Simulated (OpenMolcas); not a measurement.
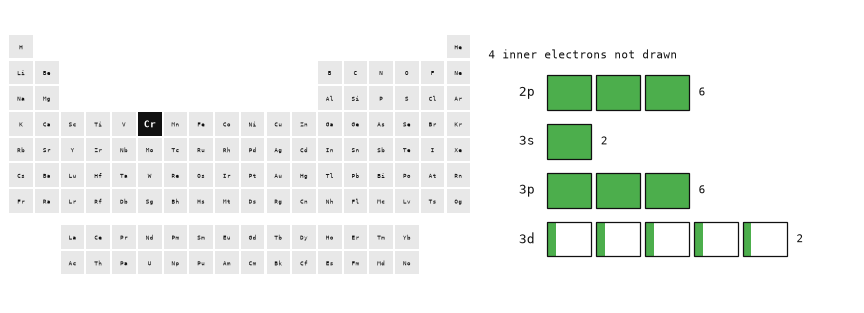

*Left, the place of chromium in the periodic table; right, the outer shells of the leading configuration of the lowest level: a box for each of the 2l + 1 orbitals, shaded by the share of the shell that is filled, with the electron count at the right.*

**Cr⁴⁺: multiconfigurational calculation**

System: Cr⁴⁺, among 4 point charges of −2 e at 1.91 Å, tetrahedron (Td), whose field is part of the energies.
Method: state-averaged SS-CASPT2, IPEA shift 0.25, imaginary shift 0.1 hartree, closed shells 3s 3p correlated, active space 2 electrons in the shell 3d, basis ANO-RCC-VTZP, DKH2 scalar Hamiltonian, spin-orbit coupling by RASSI with atomic mean-field integrals (OpenMolcas).

## Input
```
&GATEWAY
Coord
1

Cr 0.0 0.0 0.0
Basis=ANO-RCC-VTZP
Group=NoSym
NoMove
AngMom=0.0 0.0 0.0
AMFI
XField
4 Angstrom 0
1.102739 1.102739 1.102739 -2.000000
1.102739 -1.102739 -1.102739 -2.000000
-1.102739 1.102739 -1.102739 -2.000000
-1.102739 -1.102739 1.102739 -2.000000
&SEWARD
&RASSCF
FileOrb=start.orb
Symmetry=1
Spin=3
nActEl=2 0 0
Inactive=9
Ras2=5
CIRoot=10 10 1
SDav=10
CIMx=300
Iter=120 100
PrWF=0.3
OrbListing=Nothing
MaxOrb=0
>>> COPY $Project.JobIph JOB001
&RASSCF
FileOrb=start.orb
Symmetry=1
Spin=1
nActEl=2 0 0
Inactive=9
Ras2=5
CIRoot=15 15 1
SDav=15
CIMx=300
Iter=120 100
PrWF=0.3
OrbListing=Nothing
MaxOrb=0
>>> COPY $Project.JobIph JOB002
&RASSI
NrOfJobIphs=2 10 15
1 2 3 4 5 6 7 8 9 10
1 2 3 4 5 6 7 8 9 10 11 12 13 14 15
IphNames
JOB001
JOB002
EJob
SpinOrbit
DIPRint=1.0
SOCoupling=1000.0
Subsets=2
Property=9
'ANGMOM' 1 'ANGMOM' 2 'ANGMOM' 3 'MLTPL  1' 1 'MLTPL  1' 2 'MLTPL  1' 3
'AMFI' 1 'AMFI' 2 'AMFI' 3
SOProperty=3
'ANGMOM' 1 'ANGMOM' 2 'ANGMOM' 3
>>> COPY JOB001 $Project.JobIph
&CASPT2
Multistate=10 1 2 3 4 5 6 7 8 9 10
NoMult
Frozen=5
IPEA=0.25
Imaginary=0.1
MaxIter=60
WThr=0.0 0.3 0.05
PrWF=0.5
NoMix
>>> COPY JOB002 $Project.JobIph
&CASPT2
Multistate=15 1 2 3 4 5 6 7 8 9 10 11 12 13 14 15
NoMult
Frozen=5
IPEA=0.25
Imaginary=0.1
MaxIter=60
WThr=0.0 0.3 0.05
PrWF=0.5
NoMix
```

The file start.orb holds starting orbitals from an earlier step. A driver script formed the levels outside the program, from RASSI's spin-orbit matrix and the CASPT2 energies (for multi-state variants, the effective Hamiltonian), averaged over the components of each term or state. The log and the time are those of the CASPT2 step.

Hardware: 1 CPU thread, shared host.

## Output (extracts)
```
--- CASPT2 ---
Orbital specifications:
      -----------------------

      Symmetry species                           1
                                                 a
      Frozen orbitals                            5
      Inactive orbitals                          4
      Active orbitals                            5
      Secondary orbitals                        45
      Deleted orbitals                           0
      Number of basis functions                 59
Type of calculation                        SS-CASPT2
      Fock operator                              state-specific
      IPEA shift                                 0.25
      Real shift                                 0.00
      Imaginary shift                            0.10
      The input orbitals will be transformed to quasi-canonical
Reference energy:       -1054.8823137308
      E2 (Non-variational):      -0.2982520312
      Shift correction:          -0.0000603281
      E2 (Variational):          -0.2983123593
      Total energy:           -1055.1806260901
      Residual norm:              0.0000000658
      Reference weight:           0.96230
      Contributions to the CASPT2 correlation energy
      Active & Virtual Only:         -0.0053406529
      One Inactive Excited:          -0.1091400909
      Two Inactive Excited:          -0.1837712874
Reference energy:       -1054.8754427902
      E2 (Non-variational):      -0.3000320707
      Shift correction:          -0.0000621100
      E2 (Variational):          -0.3000941807
      Total energy:           -1055.1755369709
      Residual norm:              0.0000001787
      Reference weight:           0.96176
      Contributions to the CASPT2 correlation energy
      Active & Virtual Only:         -0.0055976126
      One Inactive Excited:          -0.1101048777
      Two Inactive Excited:          -0.1843295804
::    CASPT2 Root  1     Total energy:  -1055.18062609
::    CASPT2 Root  2     Total energy:  -1055.17553697
::    CASPT2 Root  3     Total energy:  -1055.17511515
::    CASPT2 Root  4     Total energy:  -1055.17662419
::    CASPT2 Root  5     Total energy:  -1055.16916397
::    CASPT2 Root  6     Total energy:  -1055.16912829
::    CASPT2 Root  7     Total energy:  -1055.16987380
::    CASPT2 Root  8     Total energy:  -1055.10313459
::    CASPT2 Root  9     Total energy:  -1055.10328064
::    CASPT2 Root 10     Total energy:  -1055.10313441
--- CASPT2 ---
Orbital specifications:
      -----------------------

      Symmetry species                           1
                                                 a
      Frozen orbitals                            5
      Inactive orbitals                          4
      Active orbitals                            5
      Secondary orbitals                        45
      Deleted orbitals                           0
      Number of basis functions                 59
Type of calculation                        SS-CASPT2
      Fock operator                              state-specific
      IPEA shift                                 0.25
      Real shift                                 0.00
      Imaginary shift                            0.10
      The input orbitals will be transformed to quasi-canonical
Reference energy:       -1054.8055570158
      E2 (Non-variational):      -0.3152366367
      Shift correction:          -0.0000725275
      E2 (Variational):          -0.3153091642
      Total energy:           -1055.1208661800
      Residual norm:              0.0000001951
      Reference weight:           0.95820
      Contributions to the CASPT2 correlation energy
      Active & Virtual Only:         -0.0136611982
      One Inactive Excited:          -0.1089011825
      Two Inactive Excited:          -0.1926742559
Reference energy:       -1054.8055570158
      E2 (Non-variational):      -0.3152107343
      Shift correction:          -0.0000725051
      E2 (Variational):          -0.3152832394
      Total energy:           -1055.1208402553
      Residual norm:              0.0000001961
      Reference weight:           0.95821
      Contributions to the CASPT2 correlation energy
      Active & Virtual Only:         -0.0136612053
      One Inactive Excited:          -0.1089012379
      Two Inactive Excited:          -0.1926482911
::    CASPT2 Root  1     Total energy:  -1055.12086618
::    CASPT2 Root  2     Total energy:  -1055.12084026
::    CASPT2 Root  3     Total energy:  -1055.11727553
::    CASPT2 Root  4     Total energy:  -1055.11715662
::    CASPT2 Root  5     Total energy:  -1055.11712944
::    CASPT2 Root  6     Total energy:  -1055.08010569
::    CASPT2 Root  7     Total energy:  -1055.07741884
::    CASPT2 Root  8     Total energy:  -1055.07642480
::    CASPT2 Root  9     Total energy:  -1055.07562846
::    CASPT2 Root 10     Total energy:  -1055.07526190
::    CASPT2 Root 11     Total energy:  -1055.07528027
::    CASPT2 Root 12     Total energy:  -1055.07284503
::    CASPT2 Root 13     Total energy:  -1055.07281744
::    CASPT2 Root 14     Total energy:  -1055.07278119
::    CASPT2 Root 15     Total energy:  -1054.94007148
```

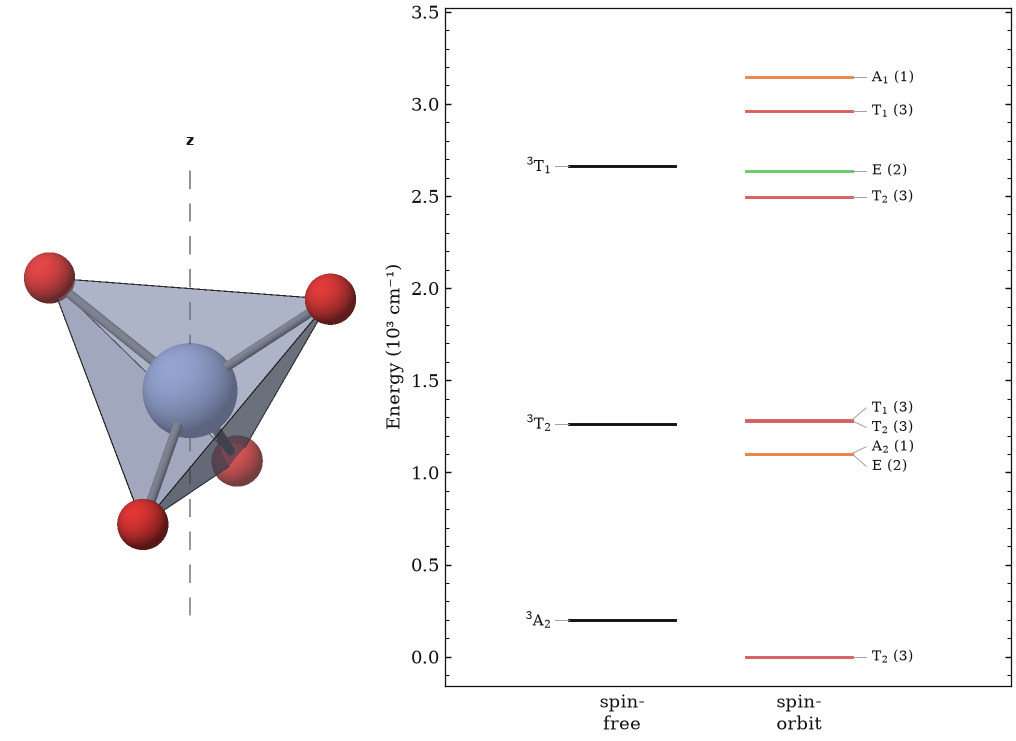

*Cr⁴⁺ (3d²) among 4 point charges of −2 e at 1.91 Å, arranged as: tetrahedron (Td), with its levels. Labels give the representation in O, Td, D4 or D3 as the site allows (double group for half-integer spin) where it could be assigned and, in brackets, the degeneracy; spin-free states, where drawn, share the zero of the spin-orbit levels.*

The ground level is T₂, 3-fold degenerate, 100 % from states of spin multiplicity 3. The next level lies at 1,100 cm⁻¹ (E). The lowest spin-free state is ³A₂, from the free-ion F term; of the same spin there follow at 1,070 cm⁻¹ (³T₂) and 2,470 cm⁻¹ (³T₁) above it.

## Key numbers

| quantity | value |
| --- | --- |
| outcome | converged; degenerate states are split by up to 393 cm⁻¹ |
| energy of the lowest spin-free term | −1055.18063 hartree |
| energy of the lowest spin-orbit level | −1055.18152 hartree |
| CASPT2 correlation energy | −0.2983 hartree |
| largest spread among components of a term | 392.9 cm⁻¹ |
| lowest reference weight | 0.952 |
| wall time | 5.7 s |

## Notes

The components of ¹T1, which symmetry makes degenerate, are split by 393 cm⁻¹ in CASPT2, and those of 2 more by over 50 cm⁻¹. This is an artefact; the levels of such states rest on averages and are uncertain by about as much. To bear in mind: point charges lack covalency, field too small at true ligand charges.
